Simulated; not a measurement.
# Al$_{2}$H$_{5}$O$_{5}$: nudged elastic band

Al$_{2}$H$_{5}$O$_{5}$, multiplicity 2, computed with UKS PBE0-D4/def2-SVP.

Figures and captions count atoms from 1; the log counts them from 0 in places.

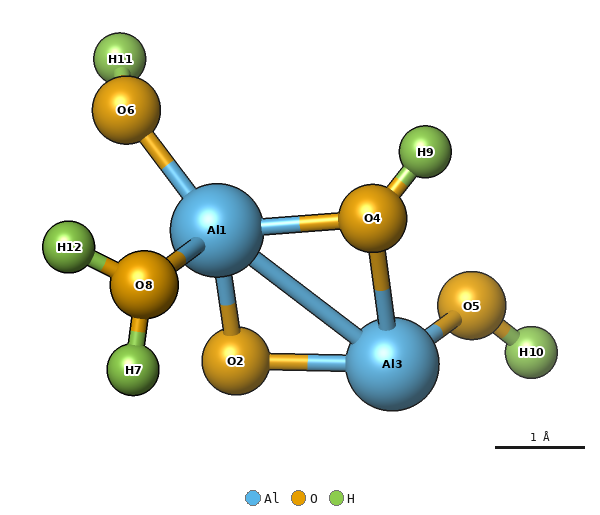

Figure 1. The input geometry (ball-and-stick view, seen at a tilt; atoms are numbered from 1 in the order of the input). Sticks mark near contacts. Bond lengths as drawn: Al–Al 2.61 Å, Al–O 1.70 to 1.99 Å and H–O 0.95 to 0.97 Å.

The input
```yaml
crystal:
  periodic: [false, false, false]
  atoms:
    - {symbol: Al, position_ang: [-0.266892, -0.609640, -0.069377]}
    - {symbol: O, position_ang: [0.743194, 0.131252, -1.211837]}
    - {symbol: Al, position_ang: [1.026755, 1.636896, -0.344629]}
    - {symbol: O, position_ang: [-0.017523, 0.728029, 1.088174]}
    - {symbol: O, position_ang: [0.004373, 3.000890, -0.626598]}
    - {symbol: O, position_ang: [-1.674160, -1.565535, -0.084145]}
    - {symbol: H, position_ang: [1.663823, -2.044641, -0.019592]}
    - {symbol: O, position_ang: [0.854238, -2.070767, 0.508535]}
    - {symbol: H, position_ang: [-0.630986, 1.185230, 1.663308]}
    - {symbol: H, position_ang: [0.391948, 3.845823, -0.848885]}
    - {symbol: H, position_ang: [-2.517822, -1.310854, -0.448641]}
    - {symbol: H, position_ang: [0.422853, -2.926782, 0.393685]}
basis:
  gaussian: {orbitals: def2-SVP}
magnetization: {spin_polarized: true, initial_magnetization: 1}
hamiltonian: {xc: pbe0, dispersion: d4}
neb:
  images: 5
  climbing: true
  max_iterations: 40
  initial_path: idpp
  final_atoms:
    - {symbol: Al, position_ang: [-0.148258, -1.031499, 0.235278]}
    - {symbol: O, position_ang: [0.897231, -0.106377, -0.963447]}
    - {symbol: Al, position_ang: [1.026356, 1.509778, -0.054043]}
    - {symbol: O, position_ang: [0.024485, 0.542995, 1.168288]}
    - {symbol: O, position_ang: [-0.062072, 2.702512, -0.629250]}
    - {symbol: O, position_ang: [-1.756522, -1.352289, -0.214096]}
    - {symbol: H, position_ang: [1.606133, -0.513874, -1.461026]}
    - {symbol: O, position_ang: [0.767716, -2.320905, 0.856926]}
    - {symbol: H, position_ang: [-0.666322, 0.941365, 1.698471]}
    - {symbol: H, position_ang: [0.244504, 3.536945, -0.979360]}
    - {symbol: H, position_ang: [-2.304460, -0.739149, -0.698495]}
    - {symbol: H, position_ang: [0.371010, -3.169603, 1.040753]}
```

Launched with:
```bash
dft run in.yaml --threads 4 --pin off --events-out ev --progress --plain --max-ram 46080MiB --backend cpu
```

Log
```
Functional definition: PBE0
  name "PBE0"
  cite "Adamo & Barone, J. Chem. Phys. 110, 6158 (1999) doi:10.1063/1.478522"
  cite "Perdew, Burke & Ernzerhof, Phys. Rev. Lett. 77, 3865 (1996) doi:10.1103/PhysRevLett.77.3865"
  parent pbe
  parameter a = 0.25
  parameter kappa = 0.804
  parameter beta = 0.06672455060314922
  exchange = (1 - a)*pbe_x(kappa = kappa, mu = beta*pi^2/3) + a*exact_x
  correlation = pbe_c(beta = beta)
1288 factors; integrals over basis functions are off by at most 3.1e-4 eV
mean field evaluation 1: about -23469.2392 eV, gradient 7.4e1 eV
mean field evaluation 2: about -23431.6821 eV, gradient 1.2e2 eV
mean field evaluation 4: about -23488.4192 eV, gradient 7.3e0 eV
mean field evaluation 8: about -23488.6084 eV, gradient 1.3e-1 eV
mean field evaluation 16: about -23488.6085 eV, gradient 5.2e-5 eV
mean field -23488.60846467 eV, -863.1904399259 hartree, gradient 1.9e-5 eV, S^2 0.751080; 0 other end points of the search recorded, 0 dependent functions left out
the calculation of the forces begins
reference -23488.60850275 eV, -863.1904413254 hartree; 36, 35 occupied and 95, 96 virtual orbitals, 1288 factors
1287 factors; integrals over basis functions are off by at most 9.0e-4 eV
mean field evaluation 32: about -23489.7057 eV, gradient 1.7e-3 eV
mean field -23489.70574451 eV, -863.2307642163 hartree, gradient 7.2e-5 eV, S^2 0.750947; 0 other end points of the search recorded, 0 dependent functions left out
[... from here on the field's lines of each further geometry are left out, up to the last ...]
WARN: NEB end point (image 0): max|allowed force component| = 3.512e-1 eV/Å (the criterion of neb.relax_end_points is 1.000e-2). That is over neb.f_tol: it is no minimum, so the barrier can be far off. Relax it first
WARN: NEB end point (image 6): max|allowed force component| = 3.025e-1 eV/Å (the criterion of neb.relax_end_points is 1.000e-2). That is over neb.f_tol: it is no minimum, so the barrier can be far off. Relax it first
NEB iter   1: max|band force component| = 4.375e0 eV/Å  barrier→ = 2.8420 eV  barrier← = 3.9426 eV  Δτ_max = 0.2000 Å  (295 SCF iters)
NEB iter   2: max|band force component| = 3.724e0 eV/Å  barrier→ = 1.5080 eV  barrier← = 2.6086 eV  Δτ_max = 0.2000 Å  (181 SCF iters)
NEB iter   3: max|band force component| = 1.512e1 eV/Å  barrier→ = 1.5880 eV  barrier← = 2.6885 eV  Δτ_max = 0.1005 Å  (157 SCF iters)
NEB iter   4: max|band force component| = 2.929e0 eV/Å  barrier→ = 0.3716 eV  barrier← = 1.4721 eV  Δτ_max = 0.1125 Å  (150 SCF iters)
NEB iter   5: max|band force component| = 1.187e0 eV/Å  barrier→ = 0.1513 eV  barrier← = 1.2518 eV  Δτ_max = 0.1118 Å  (146 SCF iters)
NEB iter   6: max|band force component| = 4.926e-1 eV/Å  barrier→ = 0.0721 eV  barrier← = 1.1727 eV  CI = image 2  Δτ_max = 0.1287 Å  (141 SCF iters)
NEB iter   7: max|band force component| = 2.811e-1 eV/Å  barrier→ = 0.0650 eV  barrier← = 1.1656 eV  CI = image 2  Δτ_max = 0.0738 Å  (142 SCF iters)
NEB iter   8: max|band force component| = 1.274e-1 eV/Å  barrier→ = 0.0627 eV  barrier← = 1.1633 eV  CI = image 2  Δτ_max = 0.0268 Å  (137 SCF iters)
NEB iter   9: max|band force component| = 9.446e-2 eV/Å  barrier→ = 0.0597 eV  barrier← = 1.1602 eV  CI = image 2  Δτ_max = 0.0368 Å  (134 SCF iters)
NEB iter  10: max|band force component| = 9.551e-2 eV/Å  barrier→ = 0.0598 eV  barrier← = 1.1603 eV  CI = image 2  Δτ_max = 0.0184 Å  (135 SCF iters)
the calculation of the forces begins
reference -23489.71205633 eV, -863.2309961714 hartree; 36, 35 occupied and 95, 96 virtual orbitals, 1291 factors
these checks for a lower state are left out or cut short: stability, starts, cluster_reference, orbital_swaps, neighbouring_geometries, increment
1288 factors; integrals over basis functions are off by at most 9.0e-4 eV
mean field -23489.71604904 eV, -863.2311429008 hartree, gradient 2.9e-6 eV, S^2 0.750966; 0 other end points of the search recorded, 0 dependent functions left out
the calculation of the forces begins
reference -23489.71608702 eV, -863.2311442967 hartree; 36, 35 occupied and 95, 96 virtual orbitals, 1288 factors
NEB iter  11: max|band force component| = 4.976e-2 eV/Å  barrier→ = 0.0588 eV  barrier← = 1.1594 eV  CI = image 2  CI's point: of a kind that is not told: the force calls were inconclusive, a negative curvature could not be distinguished from the path's own, the only one lies far off the path, or fixed occupations may fill a level only in part  Δτ_max = 0.0000 Å  (990 SCF iters)
```

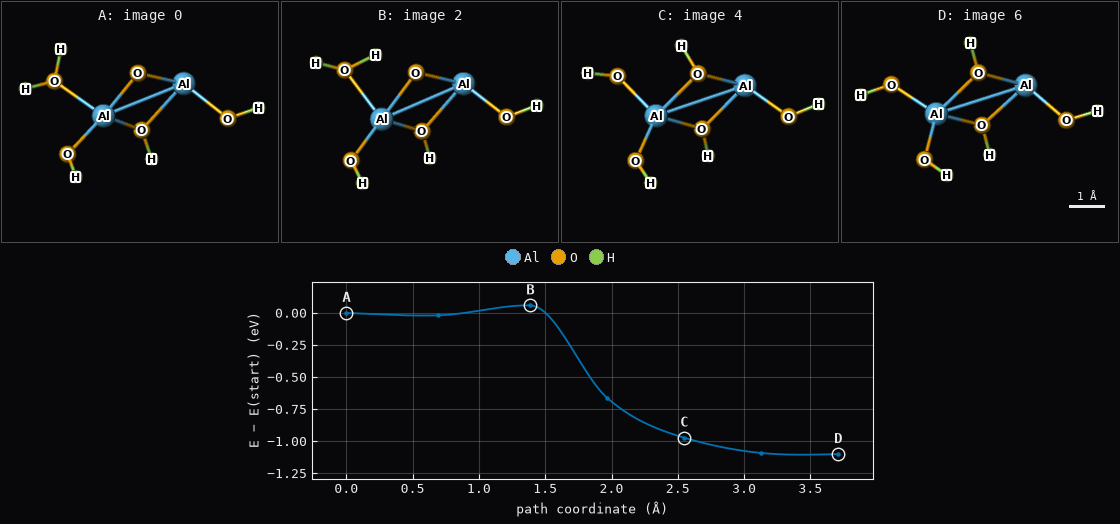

Figure 2. Images of the last band (counted from 0; ball-and-stick, seen at a tilt) above the energy along the path; the line is a cubic interpolation that uses the forces. The highest image is number 2, 0.059 eV above the start and 1.159 eV above the end (the climbing image); the end lies 1.101 eV below the start. The path is 3.71 Å long. The band converged in 11 iterations. The end points carry forces over 0.1 eV/Å, so they aren't fully relaxed minima and the barriers are approximate.

```
Total energy: -23488.78799263 eV, -863.1970374567 hartree
Atom 0 at    -0.432946    -0.731916     0.132374 Å, force     0.005513     0.037595     0.020969 eV/Å
Atom 1 at     0.909338    -0.162694    -0.881066 Å, force     0.007057    -0.041264     0.009731 eV/Å
Atom 2 at     1.139030     1.446857    -0.100608 Å, force    -0.013058    -0.010088     0.010076 eV/Å
Atom 3 at    -0.208556     0.730563     1.150084 Å, force    -0.014385     0.013932    -0.008169 eV/Å
Atom 4 at     0.252740     2.763224    -0.789295 Å, force     0.003956     0.020799    -0.012660 eV/Å
Atom 5 at    -1.947427    -1.449116    -0.110915 Å, force     0.004954    -0.017833    -0.009679 eV/Å
Atom 6 at     1.334688    -1.323491    -0.236426 Å, force    -0.004794     0.035816     0.003940 eV/Å
Atom 7 at     0.885350    -1.997403     0.546265 Å, force     0.009552    -0.010205    -0.028160 eV/Å
Atom 8 at    -0.787883     1.220817     1.739220 Å, force     0.012732    -0.005172     0.003016 eV/Å
Atom 9 at     0.708758     3.522464    -1.157385 Å, force    -0.002232    -0.009400     0.004167 eV/Å
Atom 10 at    -2.688531    -1.090273    -0.598773 Å, force     0.002401     0.000105     0.003829 eV/Å
Atom 11 at     0.835241    -2.929131     0.306522 Å, force    -0.011696    -0.014285     0.002940 eV/Å
Dipole moment:    -0.311514    -0.365628     0.227778 e Å
```

The last band as extended XYZ (Å, eV, eV/Å)
```
12
Properties=species:S:1:pos:R:3:forces:R:3 image=0 energy=-23488.84680
Al   -0.2669   -0.6096   -0.0694   -0.1146  -0.2344   0.0659
O     0.7432    0.1313   -1.2118    0.1302  -0.1358  -0.3512
Al    1.0268    1.6369   -0.3446    0.2672   0.1977   0.1372
O    -0.0175    0.7280    1.0882    0.0664   0.0745   0.0516
O     0.0044    3.0009   -0.6266   -0.1820  -0.0027  -0.0024
O    -1.6742   -1.5655   -0.0841   -0.0098  -0.1302   0.0501
H     1.6638   -2.0446   -0.0196    0.1168  -0.0182  -0.1127
O     0.8542   -2.0708    0.5085   -0.0062   0.0875   0.1444
H    -0.6310    1.1852    1.6633   -0.1069   0.1132   0.1747
H     0.3919    3.8458   -0.8489    0.0601   0.1558  -0.0473
H    -2.5178   -1.3109   -0.4486   -0.1863   0.0350  -0.0826
H     0.4229   -2.9268    0.3937   -0.0350  -0.1424  -0.0276
12
Properties=species:S:1:pos:R:3:forces:R:3 image=1 energy=-23488.86528
Al   -0.3701   -0.6495    0.0284    0.0170   0.0139  -0.0003
O     0.8023   -0.0002   -1.0514   -0.0265   0.0041   0.0069
Al    1.0698    1.5551   -0.2257    0.0154   0.0117  -0.0093
O    -0.1418    0.7448    1.1347   -0.0101   0.0004  -0.0055
O     0.1342    2.9337   -0.7061    0.0003  -0.0036  -0.0029
O    -1.8189   -1.5335   -0.0746    0.0024  -0.0135  -0.0042
H     1.5185   -1.7075   -0.1640    0.0072  -0.0272   0.0161
O     0.8853   -2.0478    0.5110    0.0059   0.0140  -0.0113
H    -0.6976    1.1952    1.7754    0.0015  -0.0006   0.0059
H     0.5774    3.7235   -1.0218   -0.0013   0.0001   0.0059
H    -2.6215   -1.2483   -0.5116   -0.0016  -0.0003   0.0001
H     0.6622   -2.9657    0.3057   -0.0102   0.0009  -0.0013
12
Properties=species:S:1:pos:R:3:forces:R:3 image=2 energy=-23488.78795
Al   -0.4329   -0.7319    0.1324    0.0055   0.0376   0.0210
O     0.9093   -0.1627   -0.8811    0.0071  -0.0413   0.0097
Al    1.1390    1.4469   -0.1006   -0.0131  -0.0101   0.0101
O    -0.2086    0.7306    1.1501   -0.0144   0.0139  -0.0082
O     0.2527    2.7632   -0.7893    0.0040   0.0208  -0.0127
O    -1.9474   -1.4491   -0.1109    0.0050  -0.0178  -0.0097
H     1.3347   -1.3235   -0.2364   -0.0048   0.0358   0.0039
O     0.8853   -1.9974    0.5463    0.0096  -0.0102  -0.0282
H    -0.7879    1.2208    1.7392    0.0127  -0.0052   0.0030
H     0.7088    3.5225   -1.1574   -0.0022  -0.0094   0.0042
H    -2.6885   -1.0903   -0.5988    0.0024   0.0001   0.0038
H     0.8352   -2.9291    0.3065   -0.0117  -0.0143   0.0029
12
Properties=species:S:1:pos:R:3:forces:R:3 image=3 energy=-23489.50922
Al   -0.4291   -0.8622    0.2335    0.0200  -0.2402   0.1754
O     0.9641   -0.2384   -0.8321    0.0054  -0.0382  -0.0015
Al    1.1567    1.4272   -0.0292   -0.0182   0.0279   0.1075
O    -0.2351    0.7411    1.0860    0.0245  -0.0551  -0.0823
O     0.3683    2.7048   -0.8752    0.0034  -0.0476  -0.0202
O    -1.9848   -1.3847   -0.1797   -0.0043   0.0166  -0.0401
H     1.4545   -1.0109   -0.4284    0.2491   0.5878  -0.5072
O     0.7022   -2.0729    0.7821   -0.1265  -0.1192   0.2425
H    -0.8299    1.2535    1.6415    0.0219  -0.0737  -0.0152
H     0.8530    3.4482   -1.2385    0.0061  -0.0240  -0.0102
H    -2.6790   -1.0046   -0.7129   -0.0006   0.0776  -0.0219
H     0.6590   -3.0011    0.5530   -0.1809  -0.1119   0.1732
12
Properties=species:S:1:pos:R:3:forces:R:3 image=4 energy=-23489.81910
Al   -0.4093   -0.9157    0.2740    0.0190  -0.0358   0.0170
O     0.9510   -0.2555   -0.8178   -0.0319   0.0313  -0.0119
Al    1.1494    1.4212   -0.0136   -0.0062   0.0199   0.0061
O    -0.2530    0.7476    1.0449    0.0075  -0.0289  -0.0154
O     0.4525    2.6894   -0.9430   -0.0296   0.0147   0.0023
O    -1.9677   -1.3326   -0.2590    0.0240  -0.0172  -0.0208
H     1.6471   -0.9086   -0.6505    0.1042   0.0906  -0.1813
O     0.5410   -2.1349    1.0181   -0.0181  -0.0506   0.0881
H    -0.8730    1.2523    1.5780    0.0044  -0.0459   0.0098
H     0.9867    3.3886   -1.3238   -0.0023   0.0028   0.0006
H    -2.5897   -0.8819   -0.8267    0.0413   0.0544  -0.0112
H     0.3649   -3.0700    0.9195   -0.1123  -0.0353   0.1168
12
Properties=species:S:1:pos:R:3:forces:R:3 image=5 energy=-23489.93829
Al   -0.3717   -0.9511    0.3005    0.0105  -0.0118   0.0047
O     0.9820   -0.2890   -0.7822    0.0136  -0.0047  -0.0111
Al    1.1647    1.4146   -0.0277   -0.0019   0.0031   0.0007
O    -0.2364    0.7453    1.0155    0.0024  -0.0058  -0.0025
O     0.4862    2.6670   -0.9943   -0.0082   0.0134  -0.0008
O    -1.9098   -1.3096   -0.3388    0.0003  -0.0058  -0.0161
H     1.7410   -0.8722   -0.8924    0.0054   0.0286  -0.0627
O     0.4088   -2.1759    1.2007   -0.0063  -0.0272   0.0269
H    -0.8909    1.2495    1.5056    0.0109  -0.0165   0.0009
H     1.0360    3.3619   -1.3619   -0.0176  -0.0013   0.0116
H    -2.4441   -0.7911   -0.9388    0.0366   0.0157  -0.0011
H     0.0341   -3.0494    1.3140   -0.0457   0.0124   0.0495
12
Properties=species:S:1:pos:R:3:forces:R:3 image=6 energy=-23489.94734
Al   -0.3135   -0.9634    0.3390   -0.0404  -0.0979   0.0386
O     1.0248   -0.3415   -0.7601   -0.0057   0.0161  -0.0661
Al    1.2020    1.3735   -0.0652    0.3025   0.0965   0.0578
O    -0.1028    0.7100    1.0704   -0.0071   0.0059   0.0804
O     0.3830    2.5671   -0.9832   -0.1794   0.0347  -0.0509
O    -1.8517   -1.1867   -0.3506   -0.1273  -0.0825   0.0003
H     1.7500   -0.8891   -1.0609    0.1639  -0.1346  -0.1083
O     0.3170   -2.2277    1.2835    0.1581  -0.0402   0.0747
H    -0.8169    1.2517    1.4075   -0.1591   0.1203   0.1320
H     0.8458    3.3034   -1.3789    0.0785   0.1518  -0.0851
H    -2.2299   -0.6031   -1.0042   -0.1153   0.0720  -0.1299
H    -0.2080   -2.9943    1.5026   -0.0688  -0.1421   0.0564
```

Results in brief

| quantity | value |
| --- | --- |
| outcome | converged |
| barrier, forward | 0.059 eV |
| barrier, backward | 1.159 eV |
| dipole moment (one image of the band) | 2.55 D |
| hardware | 4 CPU threads, shared host |
| wall time | 4.9 min (CPU time 15 min) |
| peak memory | 0.73 GiB |

Hardware used: 4 threads of AMD EPYC 7R13. The machine was shared with other jobs. The program was a development build.
